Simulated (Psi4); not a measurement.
**C4H6 (cyclobutene) at HF/3-21G**

Aim: the vertical ionisation energy of C4H6 (cyclobutene) at HF/3-21G, from 2 runs. 

The calculation is run with Psi4 1.11.

**The experiment to reproduce.**

From NIST CCCBDB, for the gas: dipole moment 0.13 D.

The runs below are set against these values where they give the same quantity.

### Step 1. The molecule

C4H6: 10 atoms, total charge 0, spin state singlet. As SMILES, `C1=CCC1`. The coordinates come from a PBE0-D4/def2-TZVP relaxation.

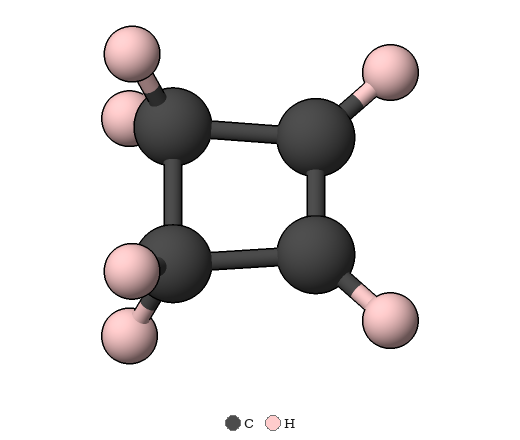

Viewed from a chosen angle; carbon dark grey, hydrogen pink.

### Step 2. Energy and forces at HF/3-21G

calc.py reads:

```python
import psi4

psi4.set_memory('1600 MB')
psi4.set_num_threads(1)
psi4.core.set_output_file('c4h6.out', False)

m = psi4.geometry("""
C     -0.330000     1.010500    -0.386400
C     -1.095000     0.121800     0.249600
C      0.015700    -0.884200     0.415100
C      0.909300     0.154000    -0.327900
H     -0.516400     1.994800    -0.800900
H     -2.137500     0.111500     0.547000
H     -0.118800    -1.833400    -0.110700
H      0.317500    -1.095900     1.444600
H      1.737300     0.553600     0.264000
H      1.301000    -0.184000    -1.291300
symmetry c1
""")

options = {'basis': '3-21G', 'puream': True, 'e_convergence': 1e-09, 'd_convergence': 1e-08, 'scf_type': 'pk'}
psi4.set_options(options)

e, wfn = psi4.gradient("hf", return_wfn=True)
print('gradient / Eh bohr^-1')
print(e.np.round(6))
print(f'energy = {wfn.energy():.10f} Eh')
```

Run with:

```console
python calc.py
```

c4h6.out, cut to the lines that bear on the results:

```text
[...]
  Running in c1 symmetry.
[...]
  Nuclear repulsion =  113.694935757934644
[...]
  Multiplicity = 1
[...]
  Nalpha       = 15
  Nbeta        = 15
[...]
    Number of basis functions: 48
[...]
   @RHF iter   1:  -153.98175305024336   -4.31602e-01   5.37711e-03 ADIIS/DIIS
[...]
   @RHF iter  10:  -154.02835321652927   -3.69482e-13   4.69143e-09 DIIS
[...]
    Orbital Energies [Eh]
    ---------------------
    Doubly Occupied:
       1A    -11.172733     2A    -11.172629     3A    -11.169513
       4A    -11.169200     5A     -1.161594     6A     -0.902141
       7A     -0.879206     8A     -0.700827     9A     -0.678863
      10A     -0.629348    11A     -0.535602    12A     -0.503345
      13A     -0.466348    14A     -0.457402    15A     -0.350046
[...]
  @RHF Final Energy:  -154.02835321652927
   => Energetics <=
    Nuclear Repulsion Energy =            113.6949357579346440
    One-Electron Energy =                -431.5489820007367143
    Two-Electron Energy =                 163.8256930262727735
    Total Energy =                       -154.0283532165292684
[...]
 Multipole Moments:
 ------------------------------------------------------------------------------------
     Multipole            Electronic (a.u.)      Nuclear  (a.u.)        Total (a.u.)
 ------------------------------------------------------------------------------------
 L = 1.  Multiply by 2.5417464519 to convert [e a0] to [Debye]
 Dipole X            :         -1.0854078            1.1099155            0.0245077
 Dipole Y            :          0.8602335           -0.8796648           -0.0194314
 Dipole Z            :         -0.1034676            0.1058212            0.0023536
 Magnitude           :                                                    0.0313647
[...]
  -Total Gradient:
     Atom            X                  Y                   Z
    ------   -----------------  -----------------  -----------------
       1        0.020405357563    -0.015257498877     0.001521949532
       2        0.019431142878    -0.016319709233     0.002272877087
       3       -0.004953354477     0.031630184947    -0.013673254806
       4       -0.033362337650    -0.001276921313     0.010021708117
       5       -0.001984672163     0.010860766464    -0.004596325554
       6       -0.011476429260    -0.000183417554     0.003312365317
       7       -0.000639413082    -0.007223561424    -0.002360743711
       8        0.001949778638    -0.002897628707     0.006856170018
       9        0.006593039874     0.002524045601     0.002939911414
      10        0.004036887679    -0.001856259904    -0.006294657414
[...]
```

On the terminal:

```text
gradient / Eh bohr^-1
[[ 0.020405 -0.015257  0.001522]
 [ 0.019431 -0.01632   0.002273]
 [-0.004953  0.03163  -0.013673]
 [-0.033362 -0.001277  0.010022]
 [-0.001985  0.010861 -0.004596]
 [-0.011476 -0.000183  0.003312]
 [-0.000639 -0.007224 -0.002361]
 [ 0.00195  -0.002898  0.006856]
 [ 0.006593  0.002524  0.00294 ]
 [ 0.004037 -0.001856 -0.006295]]
energy = -154.0283532165 Eh
```

It took 1.9 s on 1 thread of Intel Xeon Platinum 8488C (Sapphire Rapids), shared host; peak memory 0.18 GiB.

### Step 3. The doublet cation: the energy at UHF/3-21G

input.json reads:

```json
{
  "schema_name": "qcschema_input",
  "schema_version": 1,
  "molecule": {
    "schema_name": "qcschema_molecule",
    "schema_version": 2,
    "symbols": ["C", "C", "C", "C", "H", "H", "H", "H", "H", "H"],
    "geometry": [-0.62360962, 1.90956825, -0.73019017, -2.06925011, 0.23016864, 0.47167564, 0.0296687, -1.67089584, 0.78442531, 1.71832797, 0.29101782, -0.6196412, -0.97585457, 3.76962567, -1.51348165, -4.03928959, 0.21070446, 1.03368019, -0.22449946, -3.46462388, -0.20919268, 0.59998804, -2.07095086, 2.72989836, 3.2830212, 1.04615238, 0.4988877, 2.45853369, -0.34770961, -2.44020334],
    "molecular_charge": 1,
    "molecular_multiplicity": 2,
    "fix_symmetry": "c1",
    "fix_com": true,
    "fix_orientation": true
  },
  "driver": "energy",
  "model": {
    "method": "hf",
    "basis": "3-21G"
  },
  "keywords": {
    "reference": "uhf",
    "puream": true,
    "e_convergence": 1e-09,
    "d_convergence": 1e-08,
    "scf_type": "pk",
    "maxiter": 200,
    "scf_properties": ["MULLIKEN_CHARGES", "DIPOLE", "MAYER_INDICES"]
  }
}
```

Run with:

```console
psi4 --qcschema input.json -n 1 --memory 1600MB
```

stdout, cut to the lines that bear on the results:

```text
[...]
  Running in c1 symmetry.
[...]
  Nuclear repulsion =  113.694935762293468
[...]
  Multiplicity = 2
[...]
  Nalpha       = 15
  Nbeta        = 14
[...]
    Number of basis functions: 48
[...]
   @UHF iter   1:  -153.67181451723457   -1.21664e-01   4.79512e-03 DIIS/ADIIS
[...]
   @UHF iter  13:  -153.72290775409851   -1.53477e-12   3.64977e-09 DIIS
[...]
   @S^2 Observed:                7.555559944E-01
[...]
  @UHF Final Energy:  -153.72290775409851
   => Energetics <=
    Nuclear Repulsion Energy =            113.6949357622934684
    One-Electron Energy =                -423.5264805803481067
    Two-Electron Energy =                 156.1086370639561096
    Total Energy =                       -153.7229077540985145
  UHF NO Occupations:
  HONO-2 :   13  A 1.9992974
  HONO-1 :   14  A 1.9992922
[...]
 Multipole Moments:
 ------------------------------------------------------------------------------------
     Multipole            Electronic (a.u.)      Nuclear  (a.u.)        Total (a.u.)
 ------------------------------------------------------------------------------------
 L = 1.  Multiply by 2.5417464519 to convert [e a0] to [Debye]
 Dipole X            :          3.9127818           -4.5672790           -0.6544973
 Dipole Y            :         -3.1808486            3.7023514            0.5215028
 Dipole Z            :          0.3994857           -0.4627939           -0.0633083
 Magnitude           :                                                    0.8392495
[...]
  Mulliken Charges: (a.u.)
   Center  Symbol    Alpha    Beta     Spin     Total
       1     C     3.31699  2.74714  0.56986 -0.06413
       2     C     3.31702  2.74713  0.56989 -0.06416
       3     C     3.19263  3.28772 -0.09509 -0.48035
       4     C     3.19264  3.28774 -0.09510 -0.48038
       5     H     0.29630  0.33353 -0.03723  0.37017
       6     H     0.29630  0.33354 -0.03724  0.37016
       7     H     0.34702  0.31580  0.03122  0.33718
       8     H     0.34703  0.31581  0.03123  0.33716
       9     H     0.34702  0.31580  0.03123  0.33718
      10     H     0.34704  0.31579  0.03124  0.33717
[...]
```

The result, in JSON:

```text
{
 "driver": "energy",
 "model": {
  "method": "hf",
  "basis": "3-21G"
 },
 "success": true,
 "return_result": -153.72290775409851,
 "properties": {
  "calcinfo_nbasis": 48,
  "calcinfo_nmo": 48,
  "calcinfo_nalpha": 15,
  "calcinfo_nbeta": 14,
  "calcinfo_natom": 10,
  "nuclear_repulsion_energy": 113.69493576229347,
  "return_energy": -153.72290775409851,
  "scf_one_electron_energy": -423.5264805803481,
  "scf_two_electron_energy": 156.1086370639561,
  "scf_dipole_moment": [-0.6544972673961169, 0.5215028085221216, -0.0633082883278423],
  "scf_total_energy": -153.72290775409851,
  "scf_iterations": 13
 }
}
```

Run time: 1.6 s. Hardware: 1 thread of Intel Xeon Platinum 8488C (Sapphire Rapids), shared host; peak memory 0.19 GiB.

### Step 4. Outcome

At HF/3-21G:

```
                                          quantity          value
                        singlet C4H6: total energy  -154.02835 Eh
                       singlet C4H6: dipole moment         0.08 D
                         singlet C4H6: HOMO energy       -9.53 eV
                         singlet C4H6: LUMO energy        5.09 eV
                       singlet C4H6: HOMO–LUMO gap       14.61 eV
            singlet C4H6: largest force on an atom     1.792 eV/Å
                      doublet cation: total energy  -153.72291 Eh
doublet cation: HOMO energy (highest over α and β)      -18.38 eV
 doublet cation: LUMO energy (lowest over α and β)       -7.12 eV
                              doublet cation: ⟨S²⟩          0.756
vertical ionisation energy (to the doublet cation)       8.312 eV
```

The vertical ionisation energy comes to 8.31 eV (802 kJ/mol). The largest force (singlet C4H6) is 1.79 eV/Å: the shape isn't a stationary point for this species at this level. The negative HOMO energy of the first species, 9.53 eV, lies 1.21 eV above that difference. At HF/3-21G: Experiment gives 0.13 D for the dipole moment (NIST CCCBDB), so the computed value is 0.05 D (39 %) too low.
